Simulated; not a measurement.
**C₂H₈FGaSe: single points with varied inputs**

How do the results and run time of C₂H₈FGaSe respond when the settings are drawn wide?

The runs use an electronic-structure code, Gaussian basis; the settings change from run to run.

### Step 1. The molecule

An earlier PBE0-D4 in a triple-zeta def2 set relaxation fixed the geometry.

13 atoms, charge 0, spin multiplicity 1.

Atoms are counted from 1 here; the program's logs count them from 0.

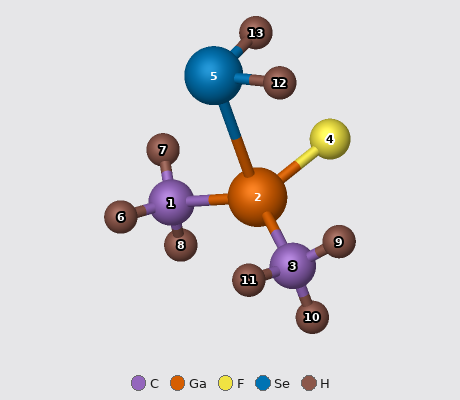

The structure; carbon purple, gallium orange, fluorine yellow, selenium blue, hydrogen brown; atoms are numbered from 1 in the order of the file.

### Step 2. HF/aug-cc-pVDZ

This run has a point charge of 1.00 e beside it.

The input, in.yaml:

```yaml
crystal:
  periodic: [false, false, false]
  atoms:
    - {symbol: C, position_ang: [-2.007535, 0.391895, 0.152257]}
    - {symbol: Ga, position_ang: [-0.205206, -0.178043, -0.384672]}
    - {symbol: C, position_ang: [0.860865, -1.744695, 0.136606]}
    - {symbol: F, position_ang: [0.279415, 0.492456, -1.981511]}
    - {symbol: Se, position_ang: [1.296431, 1.889232, 0.794219]}
    - {symbol: H, position_ang: [-2.136384, 0.352693, 1.235892]}
    - {symbol: H, position_ang: [-2.209893, 1.407900, -0.191061]}
    - {symbol: H, position_ang: [-2.755094, -0.266749, -0.297447]}
    - {symbol: H, position_ang: [1.869354, -1.676006, -0.274737]}
    - {symbol: H, position_ang: [0.401796, -2.657012, -0.252820]}
    - {symbol: H, position_ang: [0.926697, -1.843862, 1.222282]}
    - {symbol: H, position_ang: [2.560317, 1.270770, 0.375449]}
    - {symbol: H, position_ang: [1.139638, 2.526720, -0.519657]}
basis:
  gaussian: {orbitals: aug-cc-pVDZ, point_charges: [{charge: 1.00, position_ang: [6.205, -0.503, 0.530]}]}
hamiltonian: {xc: {name: HF}}
output: {forces: true}
```

On the command line:

```sh
$ dft run in.yaml --threads 4 --pin off --events-out ev --progress --plain --max-ram 11315MiB
```

Output, cut to the lines that bear on the results:

```text
Functional definition: HF
  name "HF"
  cite "Fock, Z. Phys. 61, 126 (1930) doi:10.1007/BF01340294"
  parent pbe
[...]
2172 factors; integrals over basis functions are off by at most 1.2e-3 eV
[...]
mean field -122531.14797378 eV, -4502.9366334412 hartree, gradient 1.4e-5 eV, S^2 0.000000; 0 other end points of the search recorded, 0 dependent functions left out
[...]
reference -122531.14797378 eV, -4502.9366334412 hartree; 47, 47 occupied and 166, 166 virtual orbitals, 2172 factors
Total energy: -122531.14797378 eV, -4502.9366334412 hartree
Atom 0 at    -2.007535     0.391895     0.152257 Å, force    -0.079256     0.006460     0.075027 eV/Å
Atom 1 at    -0.205206    -0.178043    -0.384672 Å, force    -0.474238    -0.039610    -0.509106 eV/Å
Atom 2 at     0.860865    -1.744695     0.136606 Å, force     0.133255    -0.165786     0.105016 eV/Å
Atom 3 at     0.279415     0.492456    -1.981511 Å, force     0.144723    -0.077173     0.212786 eV/Å
Atom 4 at     1.296431     1.889232     0.794219 Å, force     0.360982     0.297035    -0.254842 eV/Å
Atom 5 at    -2.136384     0.352693     1.235892 Å, force    -0.059992     0.015153    -0.009407 eV/Å
Atom 6 at    -2.209893     1.407900    -0.191061 Å, force    -0.031274    -0.018987     0.015263 eV/Å
Atom 7 at    -2.755094    -0.266749    -0.297447 Å, force    -0.002684     0.035820     0.026620 eV/Å
Atom 8 at     1.869354    -1.676006    -0.274737 Å, force     0.092298    -0.065054    -0.046479 eV/Å
Atom 9 at     0.401796    -2.657012    -0.252820 Å, force     0.060765     0.007106     0.022209 eV/Å
Atom 10 at     0.926697    -1.843862     1.222282 Å, force     0.004553    -0.047271     0.019145 eV/Å
Atom 11 at     2.560317     1.270770     0.375449 Å, force    -0.145900     0.079403     0.118818 eV/Å
Atom 12 at     1.139638     2.526720    -0.519657 Å, force    -0.023953     0.013957     0.251028 eV/Å
Dipole moment:    -0.108417     0.200111     0.539661 e Å
```

It took 8 s on 4 threads of Arm Neoverse V1, shared host; peak memory 0.86 GiB.

Largest force 0.697 eV/Å, dipole 2.81 D.

### Step 3. PBE-QIDH/def2-mTZVP

Options: charge -1, multiplicity 2, high accuracy.

in.yaml: that of step 2 with these lines changed.

```diff
@@ -17,4 +17,6 @@
 basis:
-  gaussian: {orbitals: aug-cc-pVDZ, point_charges: [{charge: 1.00, position_ang: [6.205, -0.503, 0.530]}]}
-hamiltonian: {xc: {name: HF}}
-output: {forces: true}
+  gaussian: {orbitals: def2-mTZVP}
+total_charge: -1
+magnetization: {spin_polarized: true, initial_magnetization: 1}
+hamiltonian: {xc: {name: PBE-QIDH}}
+accuracy: high
```

Same command.

Output, cut to the lines that bear on the results:

```text
Functional definition: PBE-QIDH
  name "PBE-QIDH"
  cite "Brémond, Sancho-García, Pérez-Jiménez & Adamo, J. Chem. Phys. 141, 031101 (2014) doi:10.1063/1.4890314"
  cite "Perdew, Burke & Ernzerhof, Phys. Rev. Lett. 77, 3865 (1996) doi:10.1103/PhysRevLett.77.3865"
[...]
3086 factors; integrals over basis functions are off by at most 6.8e-8 eV
[...]
mean field -122600.90025685 eV, -4505.4999825645 hartree, gradient 5.6e-8 eV, S^2 0.757399; 6 other end points of the search recorded, 0 dependent functions left out
21 core orbitals not correlated: weight in the atoms' cores, before any rotation towards them, 1.000 or more for the frozen orbitals, at most 0.000 for the correlated occupied ones
reference -122600.90025830 eV, -4505.4999826177 hartree; 27, 26 occupied and 105, 106 virtual orbitals, 3086 factors
second order -27.86043197 eV of doubles, -0.00000000 eV of singles
Total energy: -122610.18706896 eV, -4505.8412666145 hartree
```

Wall time 71 s (4 threads of Arm Neoverse V1, shared host); peak memory 1.4 GiB.

⟨S²⟩ 0.757.

### Step 4. BHLYP/def2-SVPD

This run has D4 dispersion, the search for lower states set to light.

in.yaml: that of step 3 with these lines changed.

```diff
@@ -17,6 +17,5 @@
 basis:
-  gaussian: {orbitals: def2-mTZVP}
-total_charge: -1
-magnetization: {spin_polarized: true, initial_magnetization: 1}
-hamiltonian: {xc: {name: PBE-QIDH}}
-accuracy: high
+  gaussian: {orbitals: def2-SVPD}
+hamiltonian: {xc: {name: BHLYP}, dispersion: d4}
+scf: {lower_state_search: light}
+output: {forces: true}
```

Launched as before.

Output, cut to the lines that bear on the results:

```text
Functional definition: BHLYP
  name "BHLYP"
  cite "Becke, J. Chem. Phys. 98, 1372 (1993) doi:10.1063/1.464304"
  cite "Becke, Phys. Rev. A 38, 3098 (1988) doi:10.1103/PhysRevA.38.3098"
  cite "Lee, Yang & Parr, Phys. Rev. B 37, 785 (1988) doi:10.1103/PhysRevB.37.785"
[...]
2009 factors; integrals over basis functions are off by at most 1.3e-3 eV
[...]
mean field -122629.19961918 eV, -4506.5399649478 hartree, gradient 2.0e-5 eV, S^2 0.000000; 0 other end points of the search recorded, 0 dependent functions left out
[...]
reference -122629.19986059 eV, -4506.5399738198 hartree; 47, 47 occupied and 159, 159 virtual orbitals, 2009 factors
Total energy: -122629.60024637 eV, -4506.5546877257 hartree
Atom 0 at    -2.007535     0.391895     0.152257 Å, force     0.058010    -0.042078    -0.033344 eV/Å
[...]
Atom 3 at     0.279415     0.492456    -1.981511 Å, force     0.016485     0.018307    -0.017822 eV/Å
Atom 4 at     1.296431     1.889232     0.794219 Å, force     0.166383     0.012493    -0.254845 eV/Å
Atom 5 at    -2.136384     0.352693     1.235892 Å, force    -0.008875     0.006292     0.007708 eV/Å
Atom 6 at    -2.209893     1.407900    -0.191061 Å, force    -0.009924     0.012752    -0.000301 eV/Å
Atom 7 at    -2.755094    -0.266749    -0.297447 Å, force    -0.016658     0.009914     0.006276 eV/Å
Atom 8 at     1.869354    -1.676006    -0.274737 Å, force     0.014798    -0.006589     0.002569 eV/Å
Atom 9 at     0.401796    -2.657012    -0.252820 Å, force     0.012043    -0.011805     0.003473 eV/Å
Atom 10 at     0.926697    -1.843862     1.222282 Å, force     0.008876    -0.007311     0.007109 eV/Å
Atom 11 at     2.560317     1.270770     0.375449 Å, force    -0.113712     0.057172     0.089219 eV/Å
Atom 12 at     1.139638     2.526720    -0.519657 Å, force    -0.009344    -0.016166     0.161532 eV/Å
Dipole moment:     0.203429     0.147525     0.569718 e Å
```

It took 8 s on 4 threads of Arm Neoverse V1, shared host; peak memory 0.78 GiB.

Largest force 0.305 eV/Å, dipole 2.99 D.

### Step 5. r2SCAN50/ANO-RCC-VTZP

This run has coordinates scaled by 0.96.

The input, in.yaml:

```yaml
crystal:
  periodic: [false, false, false]
  atoms:
    - {symbol: C, position_ang: [-1.927234, 0.376220, 0.146167]}
    - {symbol: Ga, position_ang: [-0.196998, -0.170921, -0.369285]}
    - {symbol: C, position_ang: [0.826431, -1.674908, 0.131142]}
    - {symbol: F, position_ang: [0.268239, 0.472758, -1.902250]}
    - {symbol: Se, position_ang: [1.244574, 1.813662, 0.762451]}
    - {symbol: H, position_ang: [-2.050929, 0.338586, 1.186456]}
    - {symbol: H, position_ang: [-2.121498, 1.351584, -0.183418]}
    - {symbol: H, position_ang: [-2.644891, -0.256079, -0.285549]}
    - {symbol: H, position_ang: [1.794580, -1.608966, -0.263748]}
    - {symbol: H, position_ang: [0.385725, -2.550731, -0.242707]}
    - {symbol: H, position_ang: [0.889629, -1.770108, 1.173391]}
    - {symbol: H, position_ang: [2.457904, 1.219939, 0.360431]}
    - {symbol: H, position_ang: [1.094052, 2.425651, -0.498871]}
basis:
  gaussian: {orbitals: ANO-RCC-VTZP}
hamiltonian: {xc: {name: r2SCAN50}}
output: {forces: true}
```

Launched as before.

Output, cut to the lines that bear on the results:

```text
Functional definition: r2SCAN50
  name "r2SCAN50"
  cite "Bursch, Neugebauer, Ehlert & Grimme, J. Chem. Phys. 156, 134105 (2022) doi:10.1063/5.0086040"
  cite "Furness, Kaplan, Ning, Perdew & Sun, J. Phys. Chem. Lett. 11, 8208 (2020) doi:10.1021/acs.jpclett.0c02405"
  cite "Furness, Kaplan, Ning, Perdew & Sun, J. Phys. Chem. Lett. 11, 9248 (2020) doi:10.1021/acs.jpclett.0c03077"
  parent r2scan
[...]
2331 factors; their error is unknown
[...]
mean field -123936.98172820 eV, -4554.6000710078 hartree, gradient 1.9e-5 eV, S^2 0.000000; 0 other end points of the search recorded, 0 dependent functions left out
[...]
reference -123936.98174143 eV, -4554.6000714942 hartree; 47, 47 occupied and 241, 241 virtual orbitals, 2331 factors
Total energy: -123936.98174143 eV, -4554.6000714942 hartree
Relativity: scalar
[...]
Atom 3 at     0.268239     0.472758    -1.902250 Å, force     0.331430     0.448436    -1.176842 eV/Å
Atom 4 at     1.244574     1.813662     0.762451 Å, force    -0.595513     0.224559     1.345506 eV/Å
Atom 5 at    -2.050929     0.338586     1.186456 Å, force    -0.183263    -0.042474     1.321213 eV/Å
Atom 6 at    -2.121498     1.351584    -0.183418 Å, force    -0.270357     1.254332    -0.418406 eV/Å
Atom 7 at    -2.644891    -0.256079    -0.285549 Å, force    -0.937309    -0.786472    -0.536108 eV/Å
Atom 8 at     1.794580    -1.608966    -0.263748 Å, force     1.249673     0.065484    -0.501996 eV/Å
Atom 9 at     0.385725    -2.550731    -0.242707 Å, force    -0.538449    -1.131458    -0.463333 eV/Å
Atom 10 at     0.889629    -1.770108     1.173391 Å, force     0.091598    -0.145704     1.324147 eV/Å
Atom 11 at     2.457904     1.219939     0.360431 Å, force     0.933636    -0.454287    -0.268924 eV/Å
Atom 12 at     1.094052     2.425651    -0.498871 Å, force    -0.135279     0.506567    -0.927839 eV/Å
Dipole moment:     0.206452     0.153967     0.533440 e Å
```

It took 37 s on 4 threads of Arm Neoverse V1, shared host; peak memory 1.7 GiB.

Largest force 1.488 eV/Å, dipole 2.85 D.

### Step 6. wB97X-V/cc-pVTZ

This run has charge +1, multiplicity 2, high accuracy, the search for lower states set to off.

The input, in.yaml:

```yaml
crystal:
  periodic: [false, false, false]
  atoms:
    - {symbol: C, position_ang: [-2.007535, 0.391895, 0.152257]}
    - {symbol: Ga, position_ang: [-0.205206, -0.178043, -0.384672]}
    - {symbol: C, position_ang: [0.860865, -1.744695, 0.136606]}
    - {symbol: F, position_ang: [0.279415, 0.492456, -1.981511]}
    - {symbol: Se, position_ang: [1.296431, 1.889232, 0.794219]}
    - {symbol: H, position_ang: [-2.136384, 0.352693, 1.235892]}
    - {symbol: H, position_ang: [-2.209893, 1.407900, -0.191061]}
    - {symbol: H, position_ang: [-2.755094, -0.266749, -0.297447]}
    - {symbol: H, position_ang: [1.869354, -1.676006, -0.274737]}
    - {symbol: H, position_ang: [0.401796, -2.657012, -0.252820]}
    - {symbol: H, position_ang: [0.926697, -1.843862, 1.222282]}
    - {symbol: H, position_ang: [2.560317, 1.270770, 0.375449]}
    - {symbol: H, position_ang: [1.139638, 2.526720, -0.519657]}
basis:
  gaussian: {orbitals: cc-pVTZ}
total_charge: 1
magnetization: {spin_polarized: true, initial_magnetization: 1}
hamiltonian: {xc: {name: wB97X-V}}
accuracy: high
scf: {lower_state_search: off}
output: {forces: true}
```

The command is unchanged.

Output, cut to the lines that bear on the results:

```text
Functional definition: wB97X-V
  name "wB97X-V"
  cite "Mardirossian & Head-Gordon, Phys. Chem. Chem. Phys. 16, 9904 (2014) doi:10.1039/C3CP54374A"
  cite "Becke, J. Chem. Phys. 107, 8554 (1997) doi:10.1063/1.475007"
  cite "Vydrov & Van Voorhis, J. Chem. Phys. 133, 244103 (2010) doi:10.1063/1.3521275"
[...]
      + integral(e_c_pw_opposite_spin*poly(b97_u_opposite, cos0, cos1)) + vv10(b, c)
[...]
5092 factors; integrals over basis functions are off by at most 2.4e-8 eV
615 factors; integrals over basis functions are off by at most 1.8e-9 eV
[...]
mean field -122632.94106939 eV, -4506.6774607071 hartree, gradient 3.8e-8 eV, S^2 0.768842; 0 other end points of the search recorded, 0 dependent functions left out
[...]
reference -122632.94106916 eV, -4506.6774606985 hartree; 47, 46 occupied and 241, 242 virtual orbitals, 5092 factors
[...]
Atom 5 at    -2.136384     0.352693     1.235892 Å, force     0.477023    -0.182176     0.047904 eV/Å
Atom 6 at    -2.209893     1.407900    -0.191061 Å, force     0.810949     0.126130    -0.375528 eV/Å
Atom 7 at    -2.755094    -0.266749    -0.297447 Å, force     0.342700    -0.292254    -0.199610 eV/Å
Atom 8 at     1.869354    -1.676006    -0.274737 Å, force    -0.131599     0.779289    -0.392855 eV/Å
Atom 9 at     0.401796    -2.657012    -0.252820 Å, force    -0.362362     0.234693    -0.177258 eV/Å
Atom 10 at     0.926697    -1.843862     1.222282 Å, force    -0.305228     0.411961     0.049942 eV/Å
Atom 11 at     2.560317     1.270770     0.375449 Å, force    -0.022455     0.021582     0.046696 eV/Å
Atom 12 at     1.139638     2.526720    -0.519657 Å, force     0.028382     0.059458     0.065296 eV/Å
Dipole moment:    -0.366035    -0.627204     0.518663 e Å
Checks for a lower state left out: stability, starts, cluster_reference, orbital_swaps, neighbouring_geometries, increment
```

It took 2 min on 4 threads of Arm Neoverse V1, shared host; peak memory 3.3 GiB.

Largest force 3.184 eV/Å, ⟨S²⟩ 0.769.

(Continued in part 2 of 2.)
